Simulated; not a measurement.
# Cost against accuracy in the optics of MnS2 (model structure)

Aim: to see which settings the spectrum of MnS2 (model structure) depends on, and what each costs. The structure is a model built here, which may or may not match a known phase.

Calculated with an electronic-structure code; DFT, PBE+U, plane-wave PAW, default files, scalar-relativistic, independent-particle optical response without local fields.

## 1. The starting structure

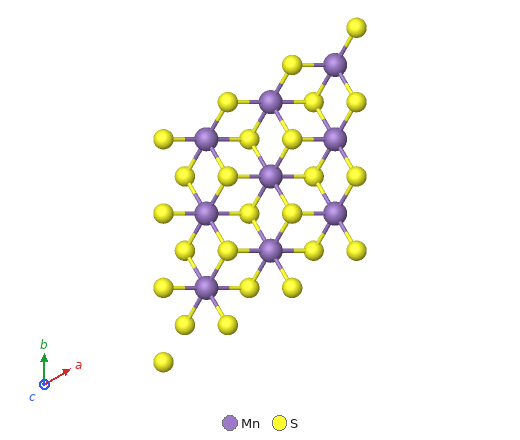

Start, viewed from above; manganese light purple, sulfur yellow. 3×3×1 cells are drawn. Bonds to atoms that aren't drawn are left out. Some periodic images of atoms are drawn too.

The cell holds 3 atoms: 1 Mn and 2 S. Its edges and angles: a = 3.597 Å, b = 3.597 Å, c = 28.577 Å, α = 90.0°, β = 90.0°, γ = 60.0°. All O replaced by S in a single layer of MnO2. Vacuum lies along c. The height across the vacuum is the one that the program set for its solve, not the one typed.

## 2. Relaxation

The structure was built or cut out here, so it is relaxed before any spectrum is computed.

This step: DFT, PBE+U, plane-wave PAW, default files, scalar-relativistic, relaxation.

The input, input.yaml:

```yaml
crystal:
  lattice:
    - [3.59691489, 0.0, 0.0]
    - [1.79845744, 3.11501967, 0.0]
    - [0.0, 0.0, 17.89689073]
  atoms:
    - { symbol: Mn, position: [0.66666667, 0.66666667, 0.5], spin: 4.0 }
    - { symbol: S, position: [0.0, 0.0, 0.56672283] }
    - { symbol: S, position: [0.33333333, 0.33333333, 0.43327717] }
  periodic: [true, true, false]
magnetization:
  spin_polarized: true
kpoints:
  mp_grid: { grid: [9, 9, 1] }
scf:
  occupations: { method: fermi_dirac, width: 0.05 }
hamiltonian:
  xc: pbe
  pseudopotentials: { kind: paw }
  hubbard: [{ species: Mn, l: d, u_eff: 3.9 }]
output:
  forces: true
  stress: true
relax:
  f_tol: 0.02
  max_steps: 50
  cell: {}
```

Launch:

```
$ dft run input.yaml --threads 4 --pin off --max-ram 8192MiB --backend cpu --events-out ev --progress --plain --runs-dir out
```

Numbers of over 12 decimals in the logs are rounded to 6 here.

The log of the run:

```text
[...]
cell:  # Å, volume = 302.6741 Å³
    - [3.497177, 2.806705386697622e-9, 0]
    - [1.748589, 3.028644, 0]
    - [0, 0, 28.576525]
  atoms:
    - { symbol: Mn, position: [0.666667, 0.666667, 0.313140] }
    - { symbol: S, position: [4.039880894032767e-18, 0, 0.358893] }
    - { symbol: S, position: [0.333333, 0.333333, 0.267386] }
[key lines of the parts left out:]
SCF converged after 8 iterations
Magnetization: 3.0000 μB (15.0000 up, 12.0000 down)
Free energy (F): -5702.443856 eV
Fermi energy:    -5.878209 eV
P = ½ c Tr σ = -0.0254 N/m
```

The job ended after 12 s (4 threads of Intel Xeon 6975P-C (Granite Rapids), shared host; peak memory 0.79 GiB; 43 s of CPU time).

With the open boundary the program solves in a cell lengthened to 28.6 Å along the normal; volumes below are of that cell.

The steps of the relaxation:

```csv
step,energy less that of the first step (eV),largest force component (eV/Å),volume (Å³)
1,0.0000,0.6209,320.18
2,-0.0733,0.0691,308.33
3,-0.0763,0.0595,305.52
4,-0.0781,0.0182,302.67
5*,-0.0776,0.0180,302.67
5*,-0.0776,0.0180,302.67
```

Relaxation steps marked * repeat the geometry before them on a plane-wave basis chosen anew for their cell, so energy and pressure can jump there.

Forces are held to the 12 operations that the run works with; a distortion that breaks them can't arise in this run.

```
cell as run  before  after  change
      a (Å)   3.597  3.497  -2.8 %
      b (Å)   3.597  3.497  -2.8 %
```

The atoms that moved most (Å, along periodic axes as changes of fractional coordinates times the final cell, across vacuum about the mean position):

| atom | dx | dy | dz | length |
| --- | --- | --- | --- | --- |
| S3 | 0.000 | 0.000 | -0.113 | 0.113 |
| S2 | 0.000 | 0.000 | 0.113 | 0.113 |

Final coordinates:

```xyz
3
Lattice="3.4972 0.0000 0.0000 1.7486 3.0286 0.0000 0.0000 0.0000 28.5765" Properties=species:S:1:pos:R:3
Mn    3.4972    2.0191    8.9484
S     0.0000    0.0000   10.2559
S     1.7486    1.0095    7.6410
```

The relaxation ends with a largest force component of 0.018 eV/Å.

## 3. Spectrum

The spectrum is a sum over vertical transitions between filled and empty bands at the fixed density, so many empty bands are needed.

This step: DFT, PBE+U, plane-wave PAW, default files, scalar-relativistic, independent-particle optical response without local fields.

input.yaml, the sections that differ from step 2:

```yaml
crystal:
  lattice:
    - [3.4971771198, 2.8e-09, 0.0]
    - [1.7485885575, 3.0286442287, 0.0]
    - [0.0, 0.0, 17.61]
  atoms:
    - { symbol: Mn, position: [0.6666666667, 0.6666666667, 0.5], spin: 4.0 }
    - { symbol: S, position: [0.0, 0.0, 0.5742464833] }
    - { symbol: S, position: [0.3333333333, 0.3333333333, 0.4257535167] }
scf:
  occupations: { method: gaussian, width: 0.02 }
output:
  optics:
    e_range: [0, 10]
    de: 0.05
    sigma: 0.1
    nscf_kmesh: { grid: [15, 15, 1] }
    bands: { spectra_wanted_up_to: 10 }
# magnetization, kpoints, hamiltonian: as in step 2
# relax: removed
```

The log of the run:

```text
[...]
Crystal: 3 atoms, lattice volume = 186.520 Å³
Basis set: ecut = 420 eV, 3629 PW (Γ)
Bands: 20, of which v1, the nominal top of the filled ones, is band 14 counted from 1 (13 counted from 0)
[...]
k-points: 12 of 81
[...]
SCF 1 converged in 24 iterations: F = -5702.442854 eV  dr2 = 1.24e-12
[...]
SCF converged after 24 iterations
Magnetization: 3.0000 μB (15.0000 up, 12.0000 down)
[...]
Free energy (F): -5702.442854 eV
[...]
Fermi energy:    -1.761885 eV
[...]
(head of the table of spectra)
# eps_inf(xx yy zz) = 10.026426 10.026426 3.798002
# eps_inf_bands = all
# eps_inf_summed_bands(xx yy zz) = 9.995845 9.995845 3.765278
# eps_inf_completed(xx yy zz) = 10.026426 10.026426 3.798002
# k_sum = mesh_cells
# eps2_relative_error = 0.0005
# eps_inf_relative_error = 0.0040
# f_sum_n_eff(xx yy zz) = 14.994182 14.994182 14.838836 of n_electrons = 27.000000
# f_sum_n_eff_momentum_only(xx yy zz) = 15.282157 15.282157 15.271118
# n_bands = 37
# n_bands_set_by = photon_energy
# valid_up_to_ev = 15.274834
# evaluated_top_ev = 99.500000
# all_electron_strengths = true
# band_completion = completed
# lanczos_steps = 8
# wanted_up_to_ev = 10.000000
# change_inside_cells = 0.0009 (estimated)
```

Wall time 15 s (4 threads); peak memory 1.2 GiB.

This step gave:

| Item | Value |
| --- | --- |
| magnetization | 3.000 μB |
| absolute magnetization | 4.773 μB |
| site moments | 3.608, -0.3223, -0.3223 μB |
| static polarisability along x | 12.65 Å |
| onset (0.5 % absorbance, or the direct gap if higher) | 0.6073 eV |
| strongest absorbance peak | 9.627 eV |
| peak absorbance | 12.59 % |
| least direct gap on the mesh | 0.6073 eV |
| bands summed | 37 |
| spectra valid up to | 15.27 eV |
| program's estimate of the k-sum error in Im epsilon | 0.05 % |
| electrons in the f-sum | 14.99 |

The absorbance of the free sheet, E ∥ x or y has structure finer than the step of the table below, so its rows give means over 0.5 eV, whole bins alone (the curve runs from 0 to 10 eV). Peaks (eV: height): 1.05: 10.1, 2.60: 7.74, 3.75: 11.8, 5.40: 8.01, 7.10: 9.04, 9.65: 12.5.

Absorbance of the free sheet, E ∥ x or y against photon energy; means over each step:

| photon energy (eV) | absorbance of the free sheet, E ∥ x or y (%) |
| --- | --- |
| 0.5 | 1.85 |
| 1.0 | 8.85 |
| 1.5 | 6.34 |
| 2.0 | 5.33 |
| 2.5 | 7.09 |
| 3.0 | 5.59 |
| 3.5 | 6.37 |
| 4.0 | 9.52 |
| 4.5 | 7.09 |
| 5.0 | 5.85 |
| 5.5 | 6.74 |
| 6.0 | 4.24 |
| 6.5 | 2.88 |
| 7.0 | 6.61 |
| 7.5 | 6.89 |
| 8.0 | 7.71 |
| 8.5 | 9.40 |
| 9.0 | 10.7 |
| 9.5 | 11.7 |

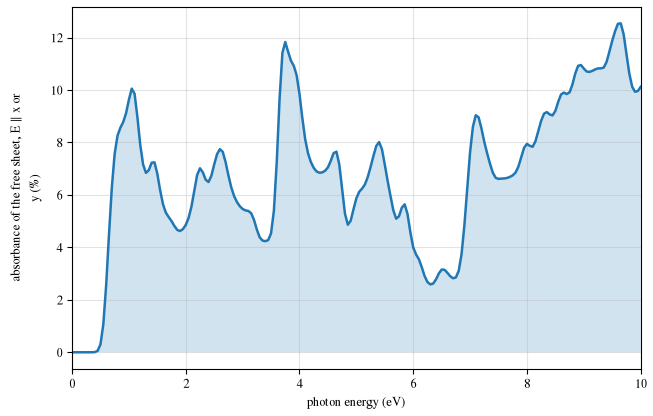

Absorbance of the free sheet, E ∥ x or y against photon energy.

## 4. Functional PBEsol

The cell stays as it is, so only the potential changes with the functional.

This step: DFT, PBEsol+U, plane-wave PAW, default files, scalar-relativistic, independent-particle optical response without local fields.

input.yaml: that of step 3 with these lines changed.

```diff
@@ -16,3 +16,3 @@
 hamiltonian:
-  xc: pbe
+  xc: pbesol
   pseudopotentials: { kind: paw }
```

The log of the run:

```text
[...]
Crystal: 3 atoms, lattice volume = 186.520 Å³
Basis set: ecut = 420 eV, 3629 PW (Γ)
Bands: 20, of which v1, the nominal top of the filled ones, is band 14 counted from 1 (13 counted from 0)
[...]
k-points: 12 of 81
[...]
SCF 1 converged in 24 iterations: F = -5637.843730 eV  dr2 = 8.56e-12
[...]
SCF converged after 24 iterations
Magnetization: 3.0000 μB (15.0000 up, 12.0000 down)
[...]
Free energy (F): -5637.843730 eV
[...]
Fermi energy:    -1.802935 eV
[...]
(head of the table of spectra)
# eps_inf(xx yy zz) = 10.361099 10.361099 3.799301
# eps_inf_bands = all
# eps_inf_summed_bands(xx yy zz) = 10.330836 10.330836 3.767005
# eps_inf_completed(xx yy zz) = 10.361099 10.361099 3.799301
# k_sum = mesh_cells
# eps2_relative_error = 0.0005
# eps_inf_relative_error = 0.0040
# f_sum_n_eff(xx yy zz) = 15.029353 15.029353 14.880616 of n_electrons = 27.000000
# f_sum_n_eff_momentum_only(xx yy zz) = 15.328628 15.328628 15.332305
# n_bands = 37
# n_bands_set_by = photon_energy
# valid_up_to_ev = 15.089780
# evaluated_top_ev = 99.200000
# all_electron_strengths = true
# band_completion = completed
# lanczos_steps = 8
# wanted_up_to_ev = 10.000000
# change_inside_cells = 0.0008 (estimated)
```

It took 16 s on 4 threads; peak memory 1.1 GiB; 61 s of CPU time.

Read-outs, printed or worked out from the files:

- absolute magnetization: 4.754 μB
- site moments: 3.597, -0.3191, -0.3191 μB
- static polarisability along x: 13.12 Å
- onset (0.5 % absorbance, or the direct gap if higher): 0.5905 eV
- strongest absorbance peak: 9.509 eV
- peak absorbance: 12.24 %
- least direct gap on the mesh: 0.5905 eV
- spectra valid up to: 15.09 eV
- electrons in the f-sum: 15.03

The absorbance of the free sheet has structure finer than the step of the table below, so its rows give means over 0.5 eV, whole bins alone (the curve runs from 0 to 10 eV). Peaks (eV: height): base run 1.05: 10.1, 2.60: 7.74, 3.75: 11.8, 5.40: 8.01, 7.10: 9.04, 9.65: 12.5; functional PBEsol 1.05: 10.3, 2.60: 7.82, 3.70: 12.0, 5.40: 7.96, 7.05: 9.55, 9.50: 12.2.

The runs together. Absorbance of the free sheet against photon energy; means over each step:

| photon energy (eV) | base run (%) | functional PBEsol (%) |
| --- | --- | --- |
| 0.5 | 1.85 | 2.12 |
| 1.0 | 8.85 | 8.89 |
| 1.5 | 6.34 | 6.24 |
| 2.0 | 5.33 | 5.28 |
| 2.5 | 7.09 | 7.37 |
| 3.0 | 5.59 | 5.81 |
| 3.5 | 6.37 | 7.05 |
| 4.0 | 9.52 | 8.98 |
| 4.5 | 7.09 | 7.11 |
| 5.0 | 5.85 | 5.83 |
| 5.5 | 6.74 | 6.76 |
| 6.0 | 4.24 | 4.36 |
| 6.5 | 2.88 | 3.02 |
| 7.0 | 6.61 | 7.41 |
| 7.5 | 6.89 | 6.97 |
| 8.0 | 7.71 | 8.35 |
| 8.5 | 9.40 | 9.90 |
| 9.0 | 10.7 | 11.0 |
| 9.5 | 11.7 | 11.6 |

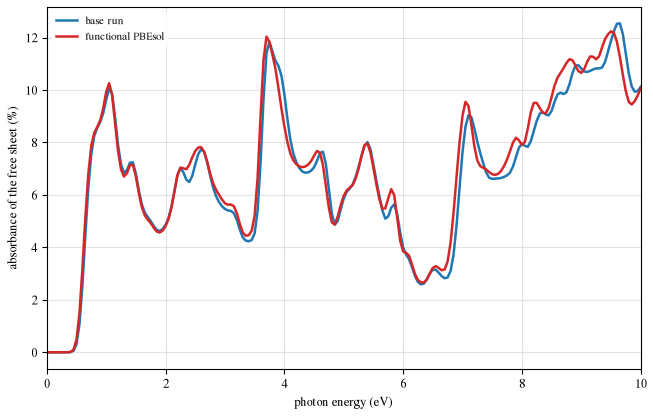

Absorbance of the free sheet against photon energy.

The static polarisability goes from 12.6 to 13.1 Å, the least direct gap goes from 0.607 to 0.590 eV and the onset goes from 0.607 to 0.590 eV, at about the same cost.

## 5. Settings drawn wide

The geometry of step 3 again, with the starting moments changed.

A run with unusual but legal settings.

This step: DFT, PBE+U, plane-wave PAW, default files, scalar-relativistic, independent-particle optical response without local fields.

input.yaml, the sections that differ from step 4:

```yaml
crystal:
  lattice:
    - [3.4971771198, 2.8e-09, 0.0]
    - [1.7485885575, 3.0286442287, 0.0]
    - [0.0, 0.0, 17.61]
  atoms:
    - { symbol: Mn, position: [0.6666666667, 0.6666666667, 0.5], spin: 4.0 }
    - { symbol: S, position: [0.0, 0.0, 0.5742464833], spin: 1.0 }
    - { symbol: S, position: [0.3333333333, 0.3333333333, 0.4257535167], spin: 1.0 }
hamiltonian:
  xc: pbe
  pseudopotentials: { kind: paw }
  hubbard: [{ species: Mn, l: d, u_eff: 3.9 }]
# magnetization, kpoints, scf, output: as in step 4
```

The log of the run:

```text
[...]
Crystal: 3 atoms, lattice volume = 186.520 Å³
Basis set: ecut = 420 eV, 3629 PW (Γ)
Bands: 21, of which v1, the nominal top of the filled ones, is band 14 counted from 1 (13 counted from 0)
[...]
k-points: 12 of 81
[...]
SCF 1 converged in 19 iterations: F = -5702.442854 eV  dr2 = 2.03e-12
[...]
SCF converged after 19 iterations
Magnetization: 3.0000 μB (15.0000 up, 12.0000 down)
[...]
Free energy (F): -5702.442854 eV
[...]
Fermi energy:    -1.761886 eV
[...]
(head of the table of spectra)
# eps_inf(xx yy zz) = 10.026423 10.026423 3.798001
# eps_inf_bands = all
# eps_inf_summed_bands(xx yy zz) = 9.995842 9.995842 3.765278
# eps_inf_completed(xx yy zz) = 10.026423 10.026423 3.798001
# k_sum = mesh_cells
# eps2_relative_error = 0.0005
# eps_inf_relative_error = 0.0040
# f_sum_n_eff(xx yy zz) = 14.994182 14.994182 14.838836 of n_electrons = 27.000000
# f_sum_n_eff_momentum_only(xx yy zz) = 15.282157 15.282157 15.271119
# n_bands = 37
# n_bands_set_by = photon_energy
# valid_up_to_ev = 15.274836
# evaluated_top_ev = 99.500000
# all_electron_strengths = true
# band_completion = completed
# lanczos_steps = 8
# wanted_up_to_ev = 10.000000
# change_inside_cells = 0.0009 (estimated)
```

Wall time 15 s (4 threads); peak memory 1.2 GiB; 58 s of CPU time.

Numbers from this step:

```
absolute magnetization                                : 4.773 μB
site moments                                          : 3.608, -0.3223, -0.3223 μB
static polarisability along x                         : 12.65 Å
onset (0.5 % absorbance, or the direct gap if higher) : 0.6073 eV
strongest absorbance peak                             : 9.627 eV
peak absorbance                                       : 12.59 %
least direct gap on the mesh                          : 0.6073 eV
spectra valid up to                                   : 15.27 eV
electrons in the f-sum                                : 14.99
```

The absorbance of the free sheet has structure finer than the step of the table below, so its rows give means over 0.5 eV, whole bins alone (the curve runs from 0 to 10 eV). Peaks (eV: height): base run 1.05: 10.1, 2.60: 7.74, 3.75: 11.8, 5.40: 8.01, 7.10: 9.04, 9.65: 12.5; settings drawn wide 1.05: 10.1, 2.60: 7.74, 3.75: 11.8, 5.40: 8.01, 7.10: 9.04, 9.65: 12.5.

The runs together. Absorbance of the free sheet against photon energy; means over each step:

```csv
photon energy (eV),base run (%),settings drawn wide (%)
0.5,1.85,1.85
1.0,8.85,8.85
1.5,6.34,6.34
2.0,5.33,5.33
2.5,7.09,7.09
3.0,5.59,5.59
3.5,6.37,6.37
4.0,9.52,9.52
4.5,7.09,7.09
5.0,5.85,5.85
5.5,6.74,6.74
6.0,4.24,4.24
6.5,2.88,2.88
7.0,6.61,6.61
7.5,6.89,6.89
8.0,7.71,7.71
8.5,9.40,9.40
9.0,10.7,10.7
9.5,11.7,11.7
```

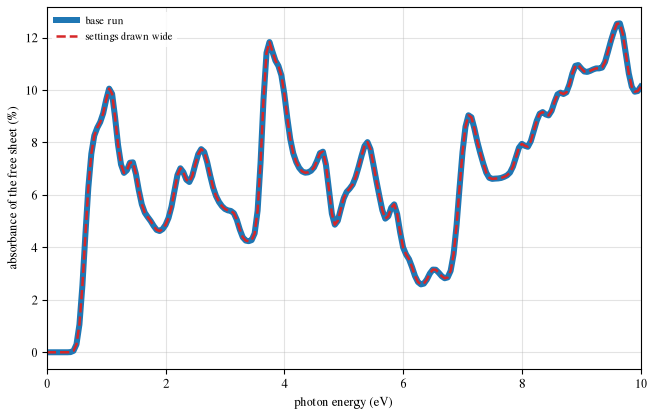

Absorbance of the free sheet against photon energy.

The static polarisability stays at 12.6 Å, the least direct gap stays at 0.607 eV and the onset stays at 0.607 eV, at about the same cost.

## 6. Another setting tried

In this try the input is made faulty on purpose, to show what that does.

input.yaml, the sections that differ from step 5:

```yaml
crystal:
  lattice:
    - [3.4971771198, 2.8e-09, 0.0]
    - [1.7485885575, 3.0286442287, 0.0]
    - [0.0, 0.0, 17.61]
  atoms:
    - { symbol: Mn, position: [0.6666666667, 0.6666666667, 0.5], spin: 4.0 }
    - { symbol: S, position: [0.0, 0.0, 0.5742464833] }
    - { symbol: S, position: [0.3333333333, 0.3333333333, 0.4257535167] }
scf:
  occupations: { method: gaussian, width: 0.02 }
  max_iter: 60
output:
  optics:
    e_range: [0, 10]
    de: 0.05
    sigma: 0.1
    nscf_kmesh: { grid: [15, 15, 1] }
    bands: { spectra_wanted_up_to: 10 }
    scheme: cold
# magnetization, kpoints, hamiltonian: as in step 5
```

The log of the run:

```text
Error: YAML parse error: error: line 28 column 13: output.optics.scheme: cold is refused: its kernel is skewed, so a line and its antiresonant partner do not cancel as a pair of levels closes, which can overweight such pairs tenfold and more. Type one of fermi_dirac, gaussian, methfessel_paxton (the default is gaussian). cold is still served as scf.occupations.method
  --> <input>:28:13
   |
26 |     nscf_kmesh: { grid: [15, 15, 1] }
27 |     bands: { spectra_wanted_up_to: 10 }
28 |     scheme: cold
```

The job ended after 0.02 s (4 threads; peak memory 0.031 GiB).

The run ended with an error.

The fault put into the input: cold smearing asked as the line shape (output.optics.scheme = "cold").

The base run's input doesn't have this fault.

## 7. Biaxial strain, x -4.0 %, y -4.0 %

How does the response follow a deformation of the cell?

input.yaml, the sections that differ from step 6:

```yaml
crystal:
  lattice:
    - [3.357290035, 2.7e-09, 0.0]
    - [1.6786450152, 2.9074984595, 0.0]
    - [0.0, 0.0, 17.61]
  atoms:
    - { symbol: Mn, position: [0.6666666667, 0.6666666667, 0.5], spin: 4.0 }
    - { symbol: S, position: [0.0, 0.0, 0.5742464833] }
    - { symbol: S, position: [0.3333333333, 0.3333333333, 0.4257535167] }
scf:
  occupations: { method: gaussian, width: 0.02 }
output:
  optics:
    e_range: [0, 10]
    de: 0.05
    sigma: 0.1
    nscf_kmesh: { grid: [18, 18, 1] }
    bands: { spectra_wanted_up_to: 10 }
# magnetization, kpoints, hamiltonian: as in step 6
```

The log of the run:

```text
[...]
Crystal: 3 atoms, lattice volume = 171.897 Å³
Basis set: ecut = 420 eV, 3359 PW (Γ)
Bands: 20, of which v1, the nominal top of the filled ones, is band 14 counted from 1 (13 counted from 0)
[...]
k-points: 12 of 81
[...]
SCF 1 converged in 24 iterations: F = -5702.344261 eV  dr2 = 2.50e-12
[...]
SCF converged after 24 iterations
Magnetization: 3.0000 μB (15.0000 up, 12.0000 down)
[...]
Free energy (F): -5702.344261 eV
[...]
Fermi energy:    -1.198271 eV
[...]
(head of the table of spectra)
# eps_inf(xx yy zz) = 7.955476 7.955476 3.755348
# eps_inf_bands = all
# eps_inf_summed_bands(xx yy zz) = 7.924015 7.924015 3.721525
# eps_inf_completed(xx yy zz) = 7.955476 7.955476 3.755348
# k_sum = mesh_cells
# eps2_relative_error = 0.0009
# eps_inf_relative_error = 0.0040
# f_sum_n_eff(xx yy zz) = 15.121043 15.121043 14.972114 of n_electrons = 27.000000
# f_sum_n_eff_momentum_only(xx yy zz) = 15.423115 15.423115 15.410274
# n_bands = 36
# n_bands_set_by = photon_energy
# valid_up_to_ev = 14.133846
# evaluated_top_ev = 99.400000
# all_electron_strengths = true
# band_completion = completed
# lanczos_steps = 8
# wanted_up_to_ev = 10.000000
# change_inside_cells = 0.0006 (estimated)
```

Wall time 15 s (4 threads); peak memory 1.2 GiB.

Numbers from this step:

```
absolute magnetization                                : 4.271 μB
site moments                                          : 3.351, -0.2273, -0.2273 μB
static polarisability along x                         : 9.747 Å
onset (0.5 % absorbance, or the direct gap if higher) : 0.8486 eV
strongest absorbance peak                             : 3.635 eV
peak absorbance                                       : 13.38 %
least direct gap on the mesh                          : 0.8486 eV
bands summed                                          : 36
spectra valid up to                                   : 14.13 eV
program's estimate of the k-sum error in Im epsilon   : 0.09 %
electrons in the f-sum                                : 15.12
```

The atoms keep their fractional positions in the strained cell; they aren't relaxed.

The absorbance of the free sheet has structure finer than the step of the table below, so its rows give means over 0.5 eV, whole bins alone (the curve runs from 0 to 10 eV). Peaks (eV: height): base run 1.05: 10.1, 2.60: 7.74, 3.75: 11.8, 5.40: 8.01, 7.10: 9.04, 9.65: 12.5; biaxial strain, x -4.0 %, y -4.0 % 1.35: 12.6, 2.55: 9.14, 3.65: 13.3, 5.30: 8.42, 7.40: 8.91.

The runs together. Table of absorbance of the free sheet by photon energy; means over each step:

```csv
photon energy (eV),base run (%),"biaxial strain, x -4.0 %, y -4.0 % (%)"
0.5,1.85,0.0896
1.0,8.85,5.76
1.5,6.34,9.37
2.0,5.33,6.37
2.5,7.09,8.20
3.0,5.59,7.87
3.5,6.37,10.8
4.0,9.52,8.39
4.5,7.09,8.02
5.0,5.85,5.85
5.5,6.74,7.50
6.0,4.24,5.12
6.5,2.88,3.80
7.0,6.61,3.88
7.5,6.89,7.69
8.0,7.71,7.92
8.5,9.40,8.60
9.0,10.7,10.3
9.5,11.7,11.2
```

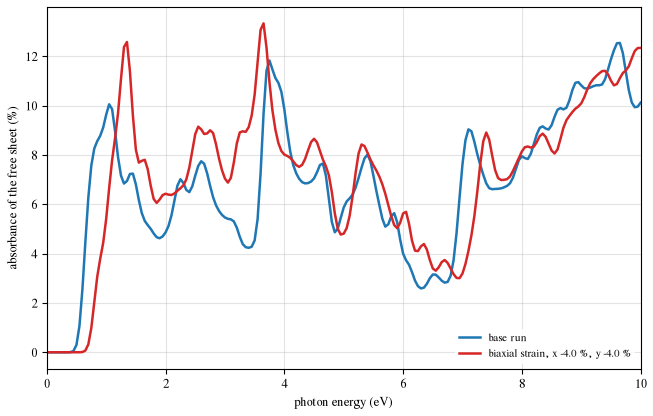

Absorbance of the free sheet, plotted against photon energy.

The static polarisability goes from 12.6 to 9.75 Å, the least direct gap goes from 0.607 to 0.849 eV and the onset goes from 0.607 to 0.849 eV, at about the same cost.

(Continued in part 2 of 2.)

[Logs are printed without paths, hosts, clocks, repeated set-up lines and the standing remarks that a program may print on its own settings, such as how far it seeks lower states.]

[Hosts, paths, dates, database ids (printed as entryN), source tags and the programs' standing remarks are cut or masked in the printed files.]
